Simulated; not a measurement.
## Electronic structure of YSi2Ru2 in real space

The calculation's input:

```
crystal:
  lattice:
    - [-2.0894714813, 2.0894714813, 4.7932853859]
    - [2.0894714813, -2.0894714813, 4.7932853859]
    - [2.0894714813, 2.0894714813, -4.7932853859]
  atoms:
    - { symbol: "Y", position: [0.0, 0.0, 0.0] }
    - { symbol: Si, position: [0.3682700973, 0.3682700973, 0.0] }
    - { symbol: Si, position: [0.6317299027, 0.6317299027, 0.0] }
    - { symbol: Ru, position: [0.75, 0.25, 0.5] }
    - { symbol: Ru, position: [0.25, 0.75, 0.5] }
kpoints:
  mp_grid: { grid: [8, 8, 8] }
hamiltonian:
  xc: r2scan
scf:
  occupations: { method: fermi_dirac, width: 0.02 }
relax:
  f_tol: 0.005
  cell: {}
output:
  write_density: true
  write_potential: true
  elf: true
  volumetric_format: npy
```

Run with:

```sh
dft run input.yaml --threads 4 --pin off --max-ram 9216MiB --backend cpu --events-out ev --progress --plain --runs-dir out
```

Below, planes, directions and counts refer to the conventional cell (a = 4.17 Å, b = 4.17 Å, c = 9.53 Å, α = 90.00°, β = 90.00°, γ = 90.00°).

The fields are those of the relaxed geometry.

Space group I4/mmm; started from the measured structure prototype, which need not be the ambient phase; computed without spin polarisation.

Theory: DFT, r2SCAN, plane waves, PAW.

Core electrons are frozen (PAW), and the valence fields are smoothed inside the atomic spheres.

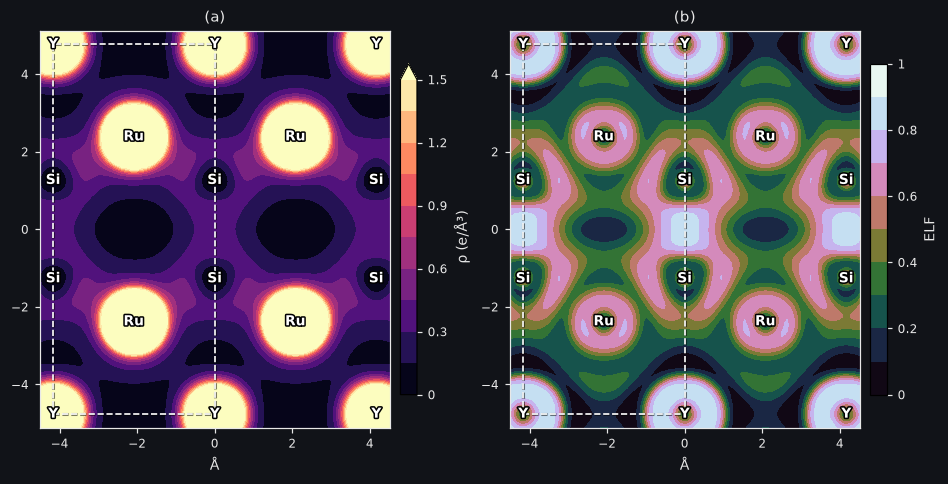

Figure 1. (a) valence charge density (pseudo); (b) electron localisation function on the (010) plane of the conventional cell.

Question: Interpret the plot.

Answer:
- The section cuts through Y, Si and Ru sites.
- Si–Ru (2.36 Å): ρ is about 0.6 e/Å³ halfway; the ELF peaks at about 0.65 in the valence shell of Si, 0.9 Å from its nucleus, and is about 0.45 at the midpoint.
- Si–Si (2.54 Å): ρ is about 0.4 e/Å³ halfway; the ELF peaks at about 0.85 between the atoms.
- Y–Ru (3.17 Å): ρ at the midpoint is about 0.17 e/Å³; the ELF is about 0.20 at the midpoint; no shared electron pair shows on this line.
- Y–Si (3.50 Å): ρ at the midpoint is about 0.13 e/Å³; the ELF is about 0.20 at the midpoint and 0.05 at its lowest between the atoms (no shared electron pair shows on this line).
- Between the atoms the lowest density in this plane is 0.07 e/Å³.
- The features right at Y and Ru lie inside the PAW spheres, where the map follows smoothed inner orbitals and isn't to be read closely.

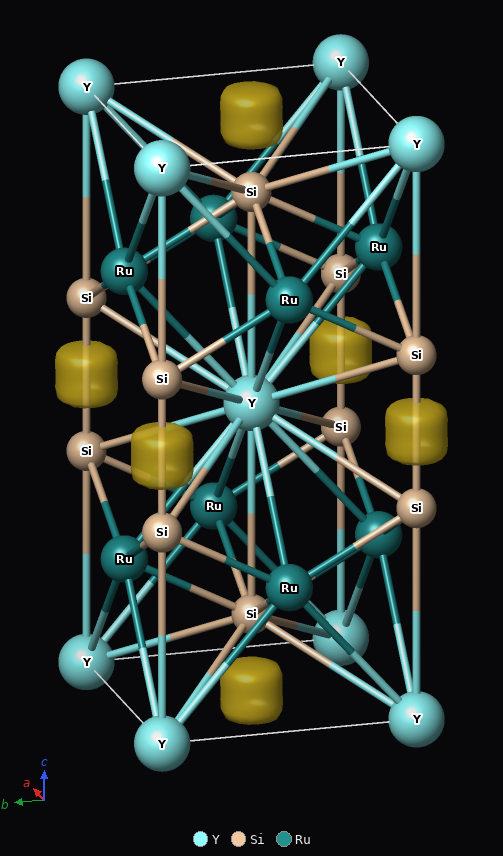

Figure 2. Isosurface of the electron localisation function at 0.75 (yellow), seen at an oblique angle. Only the valence region is drawn (cores and ρ < 0.01 e/Å³ removed). Sticks mark near contacts.

Question: What do the ELF domains correspond to?

Answer: The surface consists of two regions between bonded Si–Si atoms, counted in one cell of 10 atoms. Any copies at cell faces, edges or corners count once.

Question: Does the calculation make it a metal, or give it a gap?

Answer: It is metallic or semimetallic at this level of theory: no gap opens.

Timing: the r2SCAN relaxation behind this (5 atoms in its input) took 42 s of wall time on 4 threads of Intel Xeon at 2.7 GHz, with a peak memory of 0.98 GiB. The host was shared with other jobs. The program was a development build.
